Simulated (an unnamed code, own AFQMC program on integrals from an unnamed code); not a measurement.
**CH₂Ge (singlet): quantum Monte Carlo beside coupled cluster at distance Ge1–C2 = 6.215 Å, cc-pVDZ**

How near does AFQMC come to the top of the ladder for CH₂Ge (singlet)?

Method: cc-pVDZ, frozen cores; program: unnamed code, Gaussian basis, and an in-house AFQMC program on its integrals; all values are calculated.

To be run: PBE (unrestricted); r2SCAN (unrestricted); PBE0 (unrestricted); B3LYP (unrestricted); wB97M-V (unrestricted); B2PLYP (unrestricted); CCSD(T) on RHF; CCSDT(Q) on RHF; Phaseless AFQMC, CISD trial on RHF; UHF; CCSD(T) on UHF; CCSDT(Q) on UHF; Phaseless AFQMC, CISD trial on UHF.

4 further runs of the same task are left out: 4 that didn't finish. Runs told in other sessions of the task aren't counted.

## (1) What is computed

The geometry derives from a PBE0/def2-TZVP stationary point (not a proven minimum). One bond is set to the value named and the two fragments are kept rigid. No spin-orbit coupling is included. The filled d shell of Ge may be among the frozen orbitals whatever the setting's name suggests.

4 atoms, charge 0, spin multiplicity 1.

Atoms are counted from 1 here; the program's logs count them from 0.

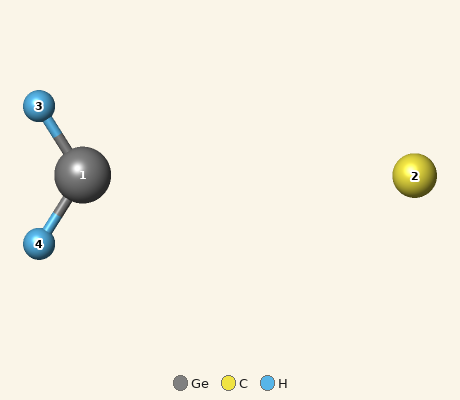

The structure; germanium grey, carbon yellow, hydrogen blue; atoms are numbered from 1 in the order of the file.

## (2) PBE (unrestricted)

Contents of in.yaml:

```yaml
crystal:
  periodic: [false, false, false]
  atoms:
    - {symbol: Ge, position_ang: [0.000000, 0.000000, 1.145674]}
    - {symbol: C, position_ang: [0.000000, 0.000000, -5.069326]}
    - {symbol: H, position_ang: [0.000000, 1.293054, 1.961826]}
    - {symbol: H, position_ang: [0.000000, -1.293054, 1.961826]}
basis:
  gaussian: {orbitals: cc-pVDZ}
magnetization: {spin_polarized: true, initial_magnetization: 0}
hamiltonian: {xc: {name: PBE}}
output: {orbitals: {seedname: orbitals}}
```

Run with:

```sh
$ dft run in.yaml --threads 1 --pin off --events-out ev --progress --plain --max-ram 1382MiB
```

What it wrote (excerpt; [...] marks lines left out):

```text
Functional definition: PBE
  name "PBE"
  cite "Perdew, Burke & Ernzerhof, Phys. Rev. Lett. 77, 3865 (1996) doi:10.1103/PhysRevLett.77.3865"
  parent pbe
[...]
546 factors; integrals over basis functions are off by at most 1.2e-3 eV
[...]
mean field -57566.93223252 eV, -2115.5457392768 hartree, gradient 3.1e-6 eV, S^2 1.131898; 23 other end points of the search recorded, 0 dependent functions left out
reference -57566.93227017 eV, -2115.5457406604 hartree; 20, 20 occupied and 31, 31 virtual orbitals, 546 factors
Total energy: -57566.93227017 eV, -2115.5457406604 hartree
```

Run time: 28 s. Hardware: 1 thread of Intel Xeon 6975P-C (Granite Rapids), shared host.

From the report: ⟨S²⟩ of the determinant 1.132 (pure singlet: 0.00). The determinant of PBE (⟨S²⟩ 1.13) is far from a pure spin state, so its energy mixes those of several spin states; that is harmless only where they are near-degenerate.

## (3) r2SCAN (unrestricted)

in.yaml: that of step 2 with these lines changed.

```diff
@@ -10,3 +10,2 @@
 magnetization: {spin_polarized: true, initial_magnetization: 0}
-hamiltonian: {xc: {name: PBE}}
-output: {orbitals: {seedname: orbitals}}
+hamiltonian: {xc: {name: r2SCAN}}
```

The command is unchanged.

What it wrote (excerpt; [...] marks lines left out):

```text
Functional definition: r2SCAN
  name "r2SCAN"
  cite "Furness, Kaplan, Ning, Perdew & Sun, J. Phys. Chem. Lett. 11, 8208 (2020) doi:10.1021/acs.jpclett.0c02405"
  cite "Furness, Kaplan, Ning, Perdew & Sun, J. Phys. Chem. Lett. 11, 9248 (2020) doi:10.1021/acs.jpclett.0c03077"
  parent r2scan
[...]
546 factors; integrals over basis functions are off by at most 1.2e-3 eV
[...]
mean field -57576.29287348 eV, -2115.8897364872 hartree, gradient 7.7e-7 eV, S^2 2.007780; 52 other end points of the search recorded, 0 dependent functions left out
reference -57576.29288648 eV, -2115.8897369652 hartree; 20, 20 occupied and 31, 31 virtual orbitals, 546 factors
Total energy: -57576.29288648 eV, -2115.8897369652 hartree
```

Run time: 2.4 min. Hardware: 1 thread of Intel Xeon 6975P-C (Granite Rapids), shared host.

From the report: ⟨S²⟩ of the determinant 2.008 (pure singlet: 0.00). The determinant of r2SCAN (⟨S²⟩ 2.01) is far from a pure spin state, so its energy mixes those of several spin states; that is harmless only where they are near-degenerate.

## (4) PBE0 (unrestricted)

in.yaml: that of step 3 with these lines changed.

```diff
@@ -10,2 +10,3 @@
 magnetization: {spin_polarized: true, initial_magnetization: 0}
-hamiltonian: {xc: {name: r2SCAN}}
+hamiltonian: {xc: {name: PBE0}}
+output: {orbitals: {seedname: orbitals}}
```

Same command.

What it wrote (excerpt; [...] marks lines left out):

```text
Functional definition: PBE0
  name "PBE0"
  cite "Adamo & Barone, J. Chem. Phys. 110, 6158 (1999) doi:10.1063/1.478522"
  cite "Perdew, Burke & Ernzerhof, Phys. Rev. Lett. 77, 3865 (1996) doi:10.1103/PhysRevLett.77.3865"
  parent pbe
[...]
546 factors; integrals over basis functions are off by at most 1.2e-3 eV
[...]
mean field -57568.74038300 eV, -2115.6121875815 hartree, gradient 1.3e-6 eV, S^2 1.238713; 17 other end points of the search recorded, 0 dependent functions left out
reference -57568.74041138 eV, -2115.6121886246 hartree; 20, 20 occupied and 31, 31 virtual orbitals, 546 factors
Total energy: -57568.74041138 eV, -2115.6121886246 hartree
```

It took 16 s on 1 thread of Intel Xeon 6975P-C (Granite Rapids), shared host.

From the report: ⟨S²⟩ of the determinant 1.239 (pure singlet: 0.00). The determinant of PBE0 (⟨S²⟩ 1.24) is far from a pure spin state, so its energy mixes those of several spin states; that is harmless only where they are near-degenerate.

## (5) B3LYP (unrestricted)

in.yaml: that of step 4 with these lines changed.

```diff
@@ -10,3 +10,2 @@
 magnetization: {spin_polarized: true, initial_magnetization: 0}
-hamiltonian: {xc: {name: PBE0}}
-output: {orbitals: {seedname: orbitals}}
+hamiltonian: {xc: {name: B3LYP}}
```

Launched as before.

What it wrote (excerpt; [...] marks lines left out):

```text
Functional definition: B3LYP
  name "B3LYP"
  cite "Stephens, Devlin, Chabalowski & Frisch, J. Phys. Chem. 98, 11623 (1994) doi:10.1021/j100096a001"
  cite "Becke, Phys. Rev. A 38, 3098 (1988) doi:10.1103/PhysRevA.38.3098"
  cite "Lee, Yang & Parr, Phys. Rev. B 37, 785 (1988) doi:10.1103/PhysRevB.37.785"
  cite "Vosko, Wilk & Nusair, Can. J. Phys. 58, 1200 (1980) doi:10.1139/p80-159"
[...]
546 factors; integrals over basis functions are off by at most 1.2e-3 eV
[...]
mean field -57578.87378886 eV, -2115.9845833783 hartree, gradient 2.0e-6 eV, S^2 1.056063; 17 other end points of the search recorded, 0 dependent functions left out
reference -57578.87404751 eV, -2115.9845928834 hartree; 20, 20 occupied and 31, 31 virtual orbitals, 546 factors
Total energy: -57578.87404751 eV, -2115.9845928834 hartree
```

It took 25 s on 1 thread of Intel Xeon 6975P-C (Granite Rapids), shared host.

From the report: ⟨S²⟩ of the determinant 1.056 (pure singlet: 0.00). The determinant of B3LYP (⟨S²⟩ 1.06) is far from a pure spin state, so its energy mixes those of several spin states; that is harmless only where they are near-degenerate.

## (6) wB97M-V (unrestricted)

in.yaml: that of step 5 with these lines changed.

```diff
@@ -10,2 +10,3 @@
 magnetization: {spin_polarized: true, initial_magnetization: 0}
-hamiltonian: {xc: {name: B3LYP}}
+hamiltonian: {xc: {name: wB97M-V}}
+output: {orbitals: {seedname: orbitals}}
```

Launched as before.

What it wrote (excerpt; [...] marks lines left out):

```text
Functional definition: wB97M-V
  name "wB97M-V"
  cite "Mardirossian & Head-Gordon, J. Chem. Phys. 144, 214110 (2016) doi:10.1063/1.4952647"
  cite "Becke, J. Chem. Phys. 107, 8554 (1997) doi:10.1063/1.475007"
  cite "Vydrov & Van Voorhis, J. Chem. Phys. 133, 244103 (2010) doi:10.1063/1.3521275"
  # Of w^i u^j: cxij and so on, Table III.
[...]
  gx(w, u) = 1 - cx + cx01*u + cx10*w
  gss(w, u) = css00 + css04*u^4 + css10*w + css20*w^2 + css43*w^4*u^3
  gos(w, u) = cos00 + cos10*w + (cos20 + cos21*u)*w^2 + (cos60 + cos61*u)*w^6
[...]
      + integral(e_c_pw_mod_opposite_spin*gos(b97_w_opposite, b97_u_opposite)) + vv10(b, c)
546 factors; integrals over basis functions are off by at most 1.2e-3 eV
161 factors; integrals over basis functions are off by at most 5.6e-5 eV
[...]
mean field -57573.46668512 eV, -2115.7858759808 hartree, gradient 4.2e-6 eV, S^2 1.001689; 9 other end points of the search recorded, 0 dependent functions left out
reference -57573.46672803 eV, -2115.7858775576 hartree; 20, 20 occupied and 31, 31 virtual orbitals, 546 factors
Total energy: -57573.46672803 eV, -2115.7858775576 hartree
```

Wall time 35 s (1 thread of Intel Xeon 6975P-C (Granite Rapids), shared host); peak memory 0.26 GiB.

From the report: ⟨S²⟩ of the determinant 1.002 (pure singlet: 0.00). The determinant of wB97M-V (⟨S²⟩ 1.00) is far from a pure spin state, so its energy mixes those of several spin states; that is harmless only where they are near-degenerate.

## (7) B2PLYP (unrestricted)

in.yaml: that of step 6 with these lines changed.

```diff
@@ -10,3 +10,3 @@
 magnetization: {spin_polarized: true, initial_magnetization: 0}
-hamiltonian: {xc: {name: wB97M-V}}
-output: {orbitals: {seedname: orbitals}}
+hamiltonian: {xc: {name: B2PLYP}}
+correlation: {electrons: outside_noble_gas}
```

Same command.

What it wrote (excerpt; [...] marks lines left out):

```text
Functional definition: B2PLYP
  name "B2PLYP"
  cite "Grimme, J. Chem. Phys. 124, 034108 (2006) doi:10.1063/1.2148954"
  cite "Becke, Phys. Rev. A 38, 3098 (1988) doi:10.1103/PhysRevA.38.3098"
  cite "Lee, Yang & Parr, Phys. Rev. B 37, 785 (1988) doi:10.1103/PhysRevB.37.785"
[...]
546 factors; integrals over basis functions are off by at most 1.2e-3 eV
[...]
mean field -57563.72237096 eV, -2115.4277790404 hartree, gradient 2.9e-10 eV, S^2 1.294774; 15 other end points of the search recorded, 0 dependent functions left out
15 core orbitals not correlated: weight in the atoms' cores, before any rotation towards them, 0.999 or more for the frozen orbitals, at most 0.001 for the correlated occupied ones
reference -57563.72253393 eV, -2115.4277850294 hartree; 5, 5 occupied and 31, 31 virtual orbitals, 546 factors
second order -4.33503923 eV of doubles, -0.00000000 eV of singles
Total energy: -57564.89299452 eV, -2115.4707986629 hartree
```

Run time: 33 s. Hardware: 1 thread of Intel Xeon 6975P-C (Granite Rapids), shared host.

From the report: ⟨S²⟩ of the determinant 1.295 (pure singlet: 0.00). The determinant of B2PLYP (⟨S²⟩ 1.29) is far from a pure spin state, so its energy mixes those of several spin states; that is harmless only where they are near-degenerate.

## (8) CCSD(T) on RHF

in.yaml: that of step 7 with these lines changed.

```diff
@@ -9,4 +9,3 @@
   gaussian: {orbitals: cc-pVDZ}
-magnetization: {spin_polarized: true, initial_magnetization: 0}
-hamiltonian: {xc: {name: B2PLYP}}
-correlation: {electrons: outside_noble_gas}
+magnetization: {spin_polarized: false}
+correlation: {method: ccsd_t, electrons: outside_noble_gas, hamiltonian_folder: ham}
```

Launched as before.

What it wrote (excerpt; [...] marks lines left out):

```text
Functional definition: HF
  name "HF"
  cite "Fock, Z. Phys. 61, 126 (1930) doi:10.1007/BF01340294"
  parent pbe
[...]
546 factors; integrals over basis functions are off by at most 1.2e-3 eV
[...]
mean field -57525.57365460 eV, -2114.0258395722 hartree, gradient 1.5e-6 eV, S^2 0.000000; 13 other end points of the search recorded, 0 dependent functions left out; unrestricted orbitals would lower it
determinant -57525.57365460 eV, -2114.0258395722 hartree, with singles and doubles -57531.27110891 eV, -2114.2352171562 hartree
determinant -57525.57256116 eV, -2114.0257993892 hartree, with singles and doubles -57531.27027141 eV, -2114.2351863788 hartree
determinant -57525.55250679 eV, -2114.0250624047 hartree, with singles and doubles -57531.25659005 eV, -2114.2346835979 hartree
determinant -57525.57365460 eV, -2114.0258395722 hartree, with singles and doubles -57531.32442993 eV, -2114.2371766676 hartree
determinant -57525.57256116 eV, -2114.0257993892 hartree, with singles and doubles -57531.32370740 eV, -2114.2371501152 hartree
determinant -57525.55250679 eV, -2114.0250624047 hartree, with singles and doubles -57531.31188194 eV, -2114.2367155376 hartree
unrestricted determinant -57527.57675783 eV, -2114.0994522582 hartree, S^2 1.5682
15 core orbitals not correlated: weight in the atoms' cores, before any rotation towards them, 0.999 or more for the frozen orbitals, at most 0.000 for the correlated occupied ones
reference -57525.57365460 eV, -2114.0258395722 hartree; 5, 5 occupied and 31, 31 virtual orbitals, 546 factors
second order -4.03910386 eV of doubles, -0.00000000 eV of singles
cycle   1  -5.75077625 eV  change   -9.2e-7 eV  update   3.0e-6
[...]
cycle   5  -5.75078703 eV  change   -3.5e-6 eV  update   1.3e-6
perturbative correction -0.14232528 eV, -0.0052303576 hartree
WARN: the results are in doubt because among natural orbitals full CI differs from the method by -0.085 eV
Total energy: -57531.46676691 eV, -2114.2424074550 hartree
In doubt: among natural orbitals full CI differs from the method by -0.085 eV
```

Wall time 3.4 s (1 thread of Intel Xeon 6975P-C (Granite Rapids), shared host).

From the report: correlation -5.8931 eV; T1 0.010; largest double amplitude 0.33. The program marks this result as in doubt; its last lines say why.

This run also writes the integrals to the folder ham.

## (9) CCSDT(Q) on RHF

in.yaml: that of step 8 with these lines changed.

```diff
@@ -10,2 +10,2 @@
 magnetization: {spin_polarized: false}
-correlation: {method: ccsd_t, electrons: outside_noble_gas, hamiltonian_folder: ham}
+correlation: {method: ccsdt_q, electrons: outside_noble_gas}
```

The command is unchanged.

What it wrote (excerpt; [...] marks lines left out):

```text
Functional definition: HF
  name "HF"
  cite "Fock, Z. Phys. 61, 126 (1930) doi:10.1007/BF01340294"
  parent pbe
[...]
932 factors; integrals over basis functions are off by at most 1.9e-7 eV
[...]
mean field -57525.57372256 eV, -2114.0258420697 hartree, gradient 1.5e-6 eV, S^2 0.000000; 13 other end points of the search recorded, 0 dependent functions left out; unrestricted orbitals would lower it
determinant -57525.57372256 eV, -2114.0258420697 hartree, with singles and doubles -57531.27119339 eV, -2114.2352202610 hartree
determinant -57525.57262910 eV, -2114.0258018857 hartree, with singles and doubles -57531.27035993 eV, -2114.2351896317 hartree
determinant -57525.55257950 eV, -2114.0250650766 hartree, with singles and doubles -57531.25668128 eV, -2114.2346869508 hartree
determinant -57525.57372256 eV, -2114.0258420697 hartree, with singles and doubles -57531.32450000 eV, -2114.2371792425 hartree
determinant -57525.57262910 eV, -2114.0258018857 hartree, with singles and doubles -57531.32380324 eV, -2114.2371536370 hartree
determinant -57525.55257950 eV, -2114.0250650766 hartree, with singles and doubles -57531.31197835 eV, -2114.2367190805 hartree
[...]
unrestricted determinant -57527.57682845 eV, -2114.0994548536 hartree, S^2 1.5682
15 core orbitals not correlated: weight in the atoms' cores, before any rotation towards them, 0.999 or more for the frozen orbitals, at most 0.000 for the correlated occupied ones
reference -57525.57372256 eV, -2114.0258420697 hartree; 5, 5 occupied and 31, 31 virtual orbitals, 932 factors
second order -4.03915788 eV of doubles, -0.00000000 eV of singles
cycle   1  -5.01222279 eV  change   -9.7e-1 eV  update   9.0e-2
[...]
cycle  79  -5.92245756 eV  change    1.7e-8 eV  update   3.7e-7
perturbative correction -0.05108906 eV, -0.0018774882 hartree
Total energy: -57531.54726918 eV, -2114.2453658588 hartree
```

Run time: 14 s. Hardware: 1 thread of Intel Xeon 6975P-C (Granite Rapids), shared host.

From the report: correlation -5.9735 eV; T1 0.011; largest double amplitude 0.43.

## (10) Phaseless AFQMC, CISD trial on RHF

It reads the integrals that the CCSD(T) run on this determinant wrote.

Run with:

```sh
$ afqmc ham --method phaseless --trial cisd --walkers 60 --populations 1 --least-time 40 --time-step 0.005 --steps-per-block 50 --equilibration-blocks 40 --max-blocks 300 --target-error 0.00076 --factor-cut 1e-05 --seed 3338 --release-times 0.24,0.51,0.99,1.62,2.4 --release-step 0.03 --release-every 4 --taylor-order 6
```

What it wrote:

```text
orbitals 36  electrons 5 5  factors 242 of 546
reference energy -2114.02583957 Eh
CCSD correlation -0.21133748 Eh in 25 cycles, weight of the determinant in the CISD state 0.7310
energy of the start -2114.237177 Eh
 block  time / (1/Eh)  mean weight  energy / Eh
     1     0.250  1.0022  -2114.232832
     2     0.500  1.0012  -2114.232398
     3     0.750  0.9990  -2114.233733
     4     1.000  0.9990  -2114.235368
     5     1.250  1.0014  -2114.235770
     6     1.500  0.9986  -2114.235940
     7     1.750  0.9989  -2114.235781
     8     2.000  0.9999  -2114.235277
     9     2.250  0.9998  -2114.237598
    10     2.500  0.9997  -2114.236865
    17     4.250  0.9991  -2114.235179
    25     6.250  1.0008  -2114.234554
    33     8.250  0.9997  -2114.245557
    41    10.250  1.0016  -2114.265679
    49    12.250  1.0021  -2114.251346
    57    14.250  1.0028  -2114.247570
    65    16.250  1.0003  -2114.248938
    73    18.250  1.0005  -2114.238863
    81    20.250  1.0020  -2114.235235
    89    22.250  1.0004  -2114.247595
    97    24.250  0.9990  -2114.242315
   105    26.250  0.9984  -2114.237985
   113    28.250  1.0014  -2114.257607
   121    30.250  0.9989  -2114.252229
   129    32.250  0.9992  -2114.253840
   137    34.250  1.0023  -2114.245742
   145    36.250  0.9995  -2114.243701
   153    38.250  0.9907  -2114.251317
   161    40.250  0.9993  -2114.247578
   169    42.250  0.9959  -2114.243951
   177    44.250  1.0005  -2114.236977
   185    46.250  1.0003  -2114.245378
   193    48.250  1.0006  -2114.251965
   201    50.250  1.0015  -2114.253151
   209    52.250  0.9997  -2114.257849
   217    54.250  0.9991  -2114.239122
   225    56.250  1.0029  -2114.245512
   233    58.250  1.0011  -2114.252357
   241    60.250  1.0018  -2114.233271
   249    62.250  0.9969  -2114.234065
   257    64.250  0.9935  -2114.239808
   265    66.250  0.9999  -2114.239907
   273    68.250  1.0018  -2114.238339
   281    70.250  1.0010  -2114.257783
   289    72.250  1.0012  -2114.249878
   297    74.250  1.0020  -2114.243261
   305    76.250  0.9984  -2114.248336
   313    78.250  1.0005  -2114.233629
   321    80.250  0.9997  -2114.243582
   329    82.250  1.0015  -2114.270400
   337    84.250  0.9978  -2114.232640
blocks merged  error / Eh  count
     1  0.000522  300
     2  0.000657  150
     4  0.000772  75
     8  0.000841  37
    16  0.000874  18
    32  0.000825  9
released: time / (1/Eh)  energy / Eh  error  mean overlap
  0.24  -2114.245611  0.001367  0.9896
  0.51  -2114.246175  0.001277  0.9874
  0.99  -2114.246224  0.001564  0.9863
  1.62  -2114.247931  0.001997  0.9839
  2.40  -2114.248181  0.002627  0.9892
energy -2114.244711 +/- 0.000874 Eh
```

Energy -57531.5295 ± 0.0238 eV. Caveats: constraint bias not in the error; large difference.

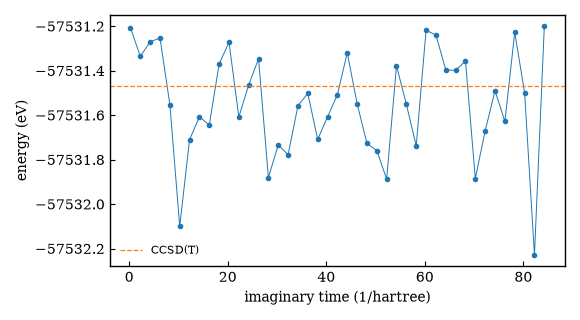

Block energies along the walk.

## (11) UHF

in.yaml: that of step 9 with these lines changed.

```diff
@@ -9,3 +9,4 @@
   gaussian: {orbitals: cc-pVDZ}
-magnetization: {spin_polarized: false}
-correlation: {method: ccsdt_q, electrons: outside_noble_gas}
+magnetization: {spin_polarized: true, initial_magnetization: 0}
+hamiltonian: {xc: hf}
+output: {orbitals: {seedname: orbitals}}
```

Run with:

```sh
$ dft run in.yaml --threads 1 --pin off --events-out ev --progress --plain --max-ram 1382MiB
```

What it wrote (excerpt; [...] marks lines left out):

```text
Functional definition: HF
  name "HF"
  cite "Fock, Z. Phys. 61, 126 (1930) doi:10.1007/BF01340294"
  parent pbe
[...]
546 factors; integrals over basis functions are off by at most 1.2e-3 eV
[...]
mean field -57528.01113270 eV, -2114.1154152403 hartree, gradient 2.0e-6 eV, S^2 2.011277; 10 other end points of the search recorded, 0 dependent functions left out
reference -57528.01113270 eV, -2114.1154152403 hartree; 20, 20 occupied and 31, 31 virtual orbitals, 546 factors
Total energy: -57528.01113270 eV, -2114.1154152403 hartree
```

Run time: 3.6 s. Hardware: 1 thread of Intel Xeon 6975P-C (Granite Rapids), shared host.

From the report: ⟨S²⟩ of the determinant 2.011 (pure singlet: 0.00). The determinant of HF (⟨S²⟩ 2.01) is far from a pure spin state, so its energy mixes those of several spin states; that is harmless only where they are near-degenerate.

(Continued in part 2 of 2.)
